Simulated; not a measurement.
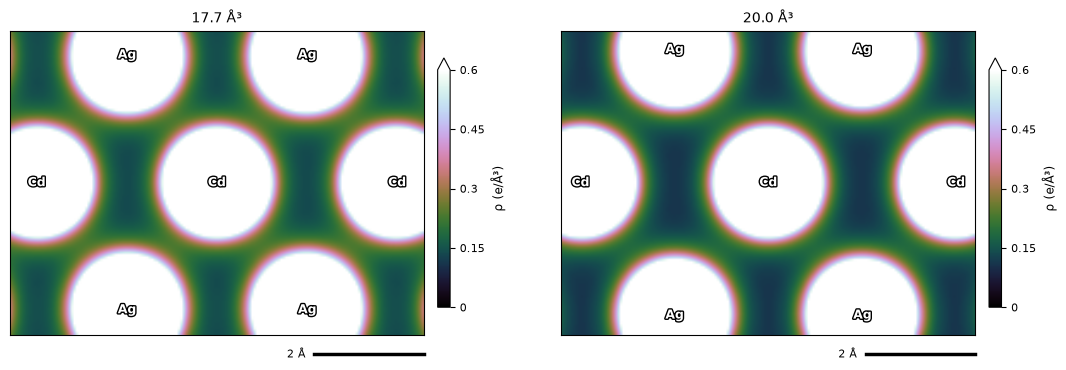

CdAg. The valence pseudo-density of cells scaled evenly to different volumes (given per atom above each panel), on the (101̄) plane of each (indices in the axes of the cell below), at one length scale and on one colour scale.

Computed without spin polarisation.

The calculation used an electronic-structure code, DFT PBE, scalar-relativistic, plane waves, PAW.

Core electrons are frozen (PAW), and the valence fields are smoothed inside the atomic spheres.

The largest cell:

```
Cd Ag
1.0
     3.42145    0.00000    0.00000
     0.00000    3.42145    0.00000
     0.00000    0.00000    3.42145
Cd Ag
1 1
Cartesian
  1.7107 1.7107 1.7107
  0.0000 0.0000 0.0000
```

| volume (Å³/atom) | Cd–Ag contact in the plane (Å) | ρ at its midpoint (e/Å³) | pressure (GPa) | 
| --- | --- | --- | --- |
| 17.69 | 2.843 | 0.233 | 9.1 | 
| 18.46 | 2.884 | ? | ? | 
| 20.03 | 2.963 | 0.189 | −2.0 | 

### What values belong in the row with question marks?

Over the known rows ln ρ falls by 1.74 per Å of Cd–Ag distance (the line through the two), which gives 0.217 e/Å³ at 2.884 Å; the calculation gives 0.217 e/Å³. For the pressure, a straight line in volume between the neighbouring rows gives 5.4 GPa; the calculation gives 4.4, lower because pressure rises ever faster on compression.

Timing: 3 timed runs behind this (PBE single point; inputs of 2 atoms) needed 7.4 to 7.8 s of wall time each, on one thread (processor not recorded). Launch command: `dft run input.yaml --threads 1 --pin off --max-ram 2560MiB --backend cpu --events-out ev --progress --plain --runs-dir out`. The program was a development build.
